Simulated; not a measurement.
# Unfolded bands of ZrB₂ with a B vacancy

ZrB₂ (space group P6/mmm) with one B atom missing from a supercell that would hold 24 atoms, 16 of them B. Each dot is a state of the changed cell, its area the share of a small-cell state at that wave vector; grey lines are the bands of the unchanged cell, joined by number, so that crossings can look like narrow gaps. Calculated with the PBE functional (a plane-wave cutoff of 420 eV and 6 × 6 × 6 k-points). Zero is the Fermi level.

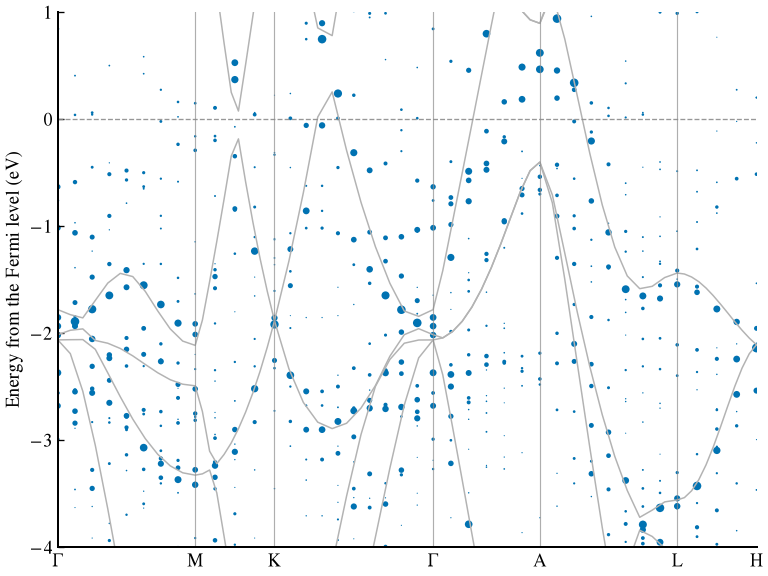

The thin lines are moved up by 0.60 eV to bring them onto the weight. Below the Fermi level, down to −4.0 eV, 6 % of the weight still sits in levels that hold at least 0.8 of a state (levels at one energy counted together); 71 % is spread over levels that hold less than half. So the vacancy mixes the small cell's wave vectors strongly. One arrangement in one small supercell stands for many here, so single split levels mean little. Spin–orbit coupling is left out.

Run times and hardware (PBE, cutoff 420 eV), all on 2 threads of Arm Neoverse V1, shared host:

| run | formula | atoms | k-mesh | dense mesh | wall time |
| --- | --- | --- | --- | --- | --- |
| SCF, bands and DOS | ZrB2 | 3 | 18×18×12 | 24×24×16 | 10 s |
| SCF, states at listed k-points and DOS | Zr8B15 | 23 | 6×6×6 | – | 2.6 min |
